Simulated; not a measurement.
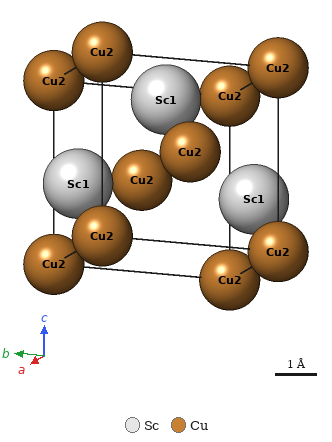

Fig. 1: The structure (spheres-only view of the cell 2 times as large as that of the calculation, set on its symmetry axes, seen at an oblique angle; atoms are numbered from 1 in the order of the input). An atom can appear more than once, as a periodic image.

**What a change does: single-point calculation on ScCu**

System: ScCu (Amm2, 2 atoms in the cell).
Method of run 1: DFT r2SCAN, scalar-relativistic, plane waves, PAW, no spin polarisation.

The structure derives from an entry of the Crystallography Open Database. Text and figures count atoms from 1; the logs count them from 0 in places.

### Input file, run 1
```yaml
crystal:
  lattice:
    - [3.256, 0.0, 0.0]
    - [0.0, 3.256, 0.0]
    - [0.0, 0.0, 3.256]
  atoms:
    - { symbol: Sc, position: [0.5, 0.3617936118, 0.3617936118] }
    - { symbol: Cu, position: [0.0, 0.0, 0.0] }
basis:
  ecutwfc: 500
kpoints:
  mp_grid: { grid: [14, 14, 14] }
hamiltonian:
  xc: r2scan
scf:
  occupations: { method: gaussian, width: 0.15 }
output:
  forces: true
  stress: true
  eigenvalues: true
```

Command:
```bash
dft run input.yaml --threads 1 --pin off --max-ram 2560MiB --backend cpu --events-out ev --progress --plain --runs-dir out
```

Hardware: 1 thread of Arm Neoverse V1, 24 GiB of memory available, shared host.

### Output, shortened to warnings, some set-up lines, iterations and results (run 1)
```
Basis set: ecut = 500 eV, 895 PW (Γ), exchange–correlation on 96×96×96 points (64 copies of the dense FFT grid, shifted against one another)
Symmetry: 4 space group operations
k-points: 456 of 2744 (time reversal used)
Initial density: superposition of atomic densities (neutral atoms: chi_scale 0, normalization atom), corrected by the library's trained network
[...]
SCF iter   1: F=—  HF=-8771.541133 eV  |F-HF|=—  |Δ(HF+E_count)|=         —  Δρ=3.33e-2  dr2=3.30e-1  dr2_τ=1.08e-2  ethr=1.77e-3  ⟨swp⟩=3.2  Hψ=33031  notcnv=0
SCF iter   2: F=—  HF=-8771.568617 eV  |F-HF|=—  |Δ(HF+E_count)|=   2.75e-2  Δρ=2.52e-2  dr2=1.10e-1  dr2_τ=2.68e-3  ethr=1.10e-3  ⟨swp⟩=2.0  Hψ=17123  notcnv=0
SCF iter   3: F=—  HF=-8771.533640 eV  |F-HF|=—  |Δ(HF+E_count)|=   3.50e-2  Δρ=3.49e-3  dr2=3.88e-3  dr2_τ=3.21e-4  ethr=3.68e-4  ⟨swp⟩=2.0  Hψ=13551  notcnv=0
SCF iter   4: F=—  HF=-8771.533406 eV  |F-HF|=—  |Δ(HF+E_count)|=   2.34e-4  Δρ=1.52e-3  dr2=3.36e-4  dr2_τ=4.55e-5  ethr=1.29e-5  ⟨swp⟩=1.0  Hψ=12292  notcnv=0
SCF iter   5: F=—  HF=-8771.533641 eV  |F-HF|=—  |Δ(HF+E_count)|=   2.35e-4  Δρ=1.01e-3  dr2=1.98e-4  dr2_τ=8.51e-6  ethr=1.12e-6  ⟨swp⟩=2.0  Hψ=11837  notcnv=0
SCF iter   6: F=—  HF=-8771.533703 eV  |F-HF|=—  |Δ(HF+E_count)|=   6.28e-5  Δρ=7.33e-5  dr2=1.86e-6  dr2_τ=1.36e-7  ethr=6.60e-7  ⟨swp⟩=2.0  Hψ=11875  notcnv=0
SCF iter   7: F=—  HF=-8771.533697 eV  |F-HF|=—  |Δ(HF+E_count)|=   6.15e-6  Δρ=3.69e-5  dr2=4.30e-7  dr2_τ=7.87e-9  ethr=6.20e-9  ⟨swp⟩=2.0  Hψ=13701  notcnv=0
SCF iter   8: F=-8771.533697 eV  HF=-8771.533697 eV  |F-HF|=1.62e-8  |Δ(HF+E_count)|=   3.84e-8  Δρ=1.10e-5  dr2=2.47e-8  dr2_τ=3.56e-10  ethr=3.33e-10  ⟨swp⟩=5.0  Hψ=36186  …
SCF 1 converged in 8 iterations: F = -8771.533697 eV  dr2 = 2.47e-8
SCF converged after 8 iterations
Free energy (F): -8771.533697 eV
Harris-Foulkes:  -8771.533697 eV  (|F-HF|=1.62e-8)
Internal energy: -8771.518234 eV  (E = F + TS)
E sigma→0 (E₀):  -8771.525966 eV
Entropy (-TS):   -0.015463 eV (-7.732 meV/atom)
Fermi energy:    12.540517 eV
--- Per-component energies (eV) ---
  E_band       = -623.390400
  E_kinetic    = 563.484931
  E_local      = -5782.737545  (includes V_loc(G=0)·N_el)
  E_nonlocal   = 471.586384
  E_hartree    = 2489.477576
  E_xc         = -185.330247
  E_vxc        = -268.961706  (∫ρ·V_xc dr)
  E_paw        = -2637.822865  (= ΣΔE_a)
  E_vpaw       = -604.634147  (= ΣTr[D̂ρ^β])
  E_aug_tail   = 0.000163  (compensation charges beyond the density's cutoff)
  E_vtau       = 18.929804  (kinetic-family band-sum trace: ∫τ·v_τ [+ j·A + Jᵃ·Aᵃ] dr)
  E_ewald      = -3689.637031
  E_core_change = -0.539600  (= ΣΔE_core)
  E_smearing   = -0.015463  (= −TS)
  E_closure    = 0.000000  (closes the sum)
  Σ components = -8771.533697   (vs F -8771.533697, Δ=0.00e0)
--- Forces (eV/Å), atoms counted from 1 ---
  atom   1  Sc     0.00000000     2.27543104     2.27543104
  atom   2  Cu     0.00000000    -2.27545218    -2.27545218
  max |Σ_I F_I| component: 2.11e-5 eV/Å
--- Stress (GPa, compression-positive) ---
       13.312866       0.000000      -0.000000
        0.000000       6.987143       8.602563
        0.000000       8.602563       6.987143
  P = ⅓ Tr σ = 9.0957 GPa (90.957 kbar)
```

For run 2 the input was changed thus:
```diff
-    - { symbol: Sc, position: [0.5, 0.3617936118, 0.3617936118] }
+    - { symbol: Sc, position: [0.5, 0.4308968059, 0.4308968059] }
```

Predict how the results change.

With the same functional and potentials, run 2 lies 337.4 meV per atom lower. The pressure goes from 9.10 to 0.93 GPa. The largest force goes from 3.218 to 1.211 eV/Å. The number of SCF iterations is the same.

### Output, shortened to warnings, some set-up lines, iterations and results (run 2)
```
Basis set: ecut = 500 eV, 895 PW (Γ), exchange–correlation on 96×96×96 points (64 copies of the dense FFT grid, shifted against one another)
Symmetry: 4 space group operations
k-points: 456 of 2744 (time reversal used)
Initial density: superposition of atomic densities (neutral atoms: chi_scale 0, normalization atom), corrected by the library's trained network
[...]
SCF iter   1: F=—  HF=-8772.232219 eV  |F-HF|=—  |Δ(HF+E_count)|=         —  Δρ=3.45e-2  dr2=3.67e-1  dr2_τ=6.41e-3  ethr=1.77e-3  ⟨swp⟩=3.1  Hψ=32743  notcnv=0
SCF iter   2: F=—  HF=-8772.249375 eV  |F-HF|=—  |Δ(HF+E_count)|=   1.72e-2  Δρ=2.80e-2  dr2=1.40e-1  dr2_τ=2.77e-3  ethr=1.22e-3  ⟨swp⟩=2.0  Hψ=17014  notcnv=0
SCF iter   3: F=—  HF=-8772.208323 eV  |F-HF|=—  |Δ(HF+E_count)|=   4.11e-2  Δρ=3.37e-3  dr2=3.76e-3  dr2_τ=3.96e-4  ethr=4.65e-4  ⟨swp⟩=2.0  Hψ=13489  notcnv=0
SCF iter   4: F=—  HF=-8772.208175 eV  |F-HF|=—  |Δ(HF+E_count)|=   1.47e-4  Δρ=1.68e-3  dr2=4.36e-4  dr2_τ=5.31e-5  ethr=1.25e-5  ⟨swp⟩=1.0  Hψ=12351  notcnv=0
SCF iter   5: F=—  HF=-8772.208427 eV  |F-HF|=—  |Δ(HF+E_count)|=   2.52e-4  Δρ=1.19e-3  dr2=2.81e-4  dr2_τ=1.10e-5  ethr=1.45e-6  ⟨swp⟩=2.0  Hψ=11389  notcnv=0
SCF iter   6: F=—  HF=-8772.208488 eV  |F-HF|=—  |Δ(HF+E_count)|=   6.12e-5  Δρ=9.00e-5  dr2=1.52e-6  dr2_τ=1.78e-7  ethr=9.38e-7  ⟨swp⟩=2.0  Hψ=11843  notcnv=0
SCF iter   7: F=—  HF=-8772.208482 eV  |F-HF|=—  |Δ(HF+E_count)|=   6.21e-6  Δρ=2.79e-5  dr2=2.08e-7  dr2_τ=7.86e-9  ethr=5.07e-9  ⟨swp⟩=2.0  Hψ=14041  notcnv=0
SCF iter   8: F=-8772.208482 eV  HF=-8772.208482 eV  |F-HF|=3.78e-8  |Δ(HF+E_count)|=   2.58e-9  Δρ=1.45e-5  dr2=5.19e-8  dr2_τ=6.34e-10  ethr=3.33e-10  ⟨swp⟩=4.0  Hψ=27661  …
SCF 1 converged in 8 iterations: F = -8772.208482 eV  dr2 = 5.19e-8
SCF converged after 8 iterations
Free energy (F): -8772.208482 eV
Harris-Foulkes:  -8772.208482 eV  (|F-HF|=3.78e-8)
Internal energy: -8772.194635 eV  (E = F + TS)
E sigma→0 (E₀):  -8772.201558 eV
Entropy (-TS):   -0.013847 eV (-6.924 meV/atom)
Fermi energy:    12.575293 eV
--- Per-component energies (eV) ---
  E_band       = -617.880483
  E_kinetic    = 560.981299
  E_local      = -5672.540712  (includes V_loc(G=0)·N_el)
  E_nonlocal   = 470.587687
  E_hartree    = 2438.183291
  E_xc         = -184.773069
  E_vxc        = -268.040517  (∫ρ·V_xc dr)
  E_paw        = -2637.423565  (= ΣΔE_a)
  E_vpaw       = -604.028555  (= ΣTr[D̂ρ^β])
  E_aug_tail   = 0.000157  (compensation charges beyond the density's cutoff)
  E_vtau       = 18.811722  (kinetic-family band-sum trace: ∫τ·v_τ [+ j·A + Jᵃ·Aᵃ] dr)
  E_ewald      = -3746.670122
  E_core_change = -0.539600  (= ΣΔE_core)
  E_smearing   = -0.013847  (= −TS)
  E_closure    = -0.000000  (closes the sum)
  Σ components = -8772.208482   (vs F -8772.208482, Δ=0.00e0)
--- Forces (eV/Å), atoms counted from 1 ---
  atom   1  Sc     0.00000000     0.85621713     0.85621713
  atom   2  Cu     0.00000000    -0.85625404    -0.85625404
  max |Σ_I F_I| component: 3.69e-5 eV/Å
--- Stress (GPa, compression-positive) ---
        1.451973       0.000000       0.000000
        0.000000       0.664758       2.223297
        0.000000       2.223297       0.664758
  P = ⅓ Tr σ = 0.9272 GPa (9.272 kbar)
```

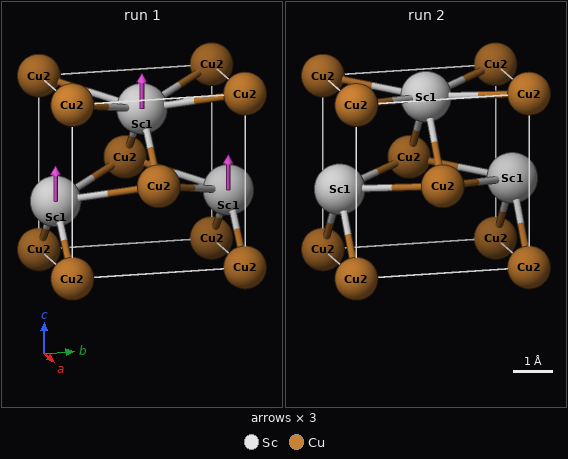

Fig. 2: The two input geometries at one scale (ball-and-stick view of the cell 2 times as large as that of the calculation, set on its symmetry axes, seen slightly off an axis). The pink arrows on the first give the shifts of the atoms relative to the cell, magnified 3 times. Sc1 moves most: 0.32 Å. Cu stays in place. The cell doesn't change. Among the contacts that change: Sc1–Cu2 2.329 → 2.567 Å.

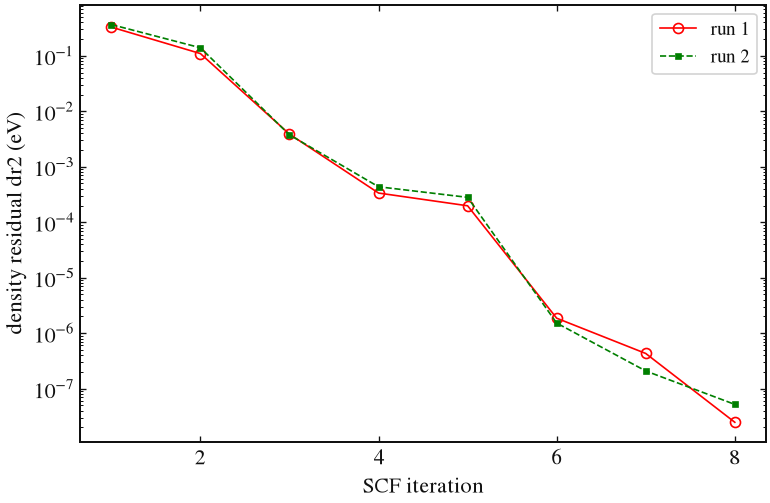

Fig. 3: Convergence of the two runs: density residual dr2 against the SCF iteration. Run 1 takes 8 iterations in all, and run 2 takes 8.

### The two runs side by side

| quantity | run 1 | run 2 |
| --- | --- | --- |
| outcome | converged | converged |
| free energy per atom (eV) | −4385.7668 | −4386.1042 |
| energy per atom, smearing taken to zero (eV) | −4385.7630 | −4386.1008 |
| gap on the mesh (eV) | 0.00 | 0.00 |
| pressure (GPa) | 9.10 | 0.93 |
| largest force (eV/Å) | 3.218 | 1.211 |
| SCF iterations | 8 | 8 |
| irreducible k-points | 456 | 456 |
| plane waves at Γ | 895 | 895 |
| wall time (shared host) | 62 s | 60 s |
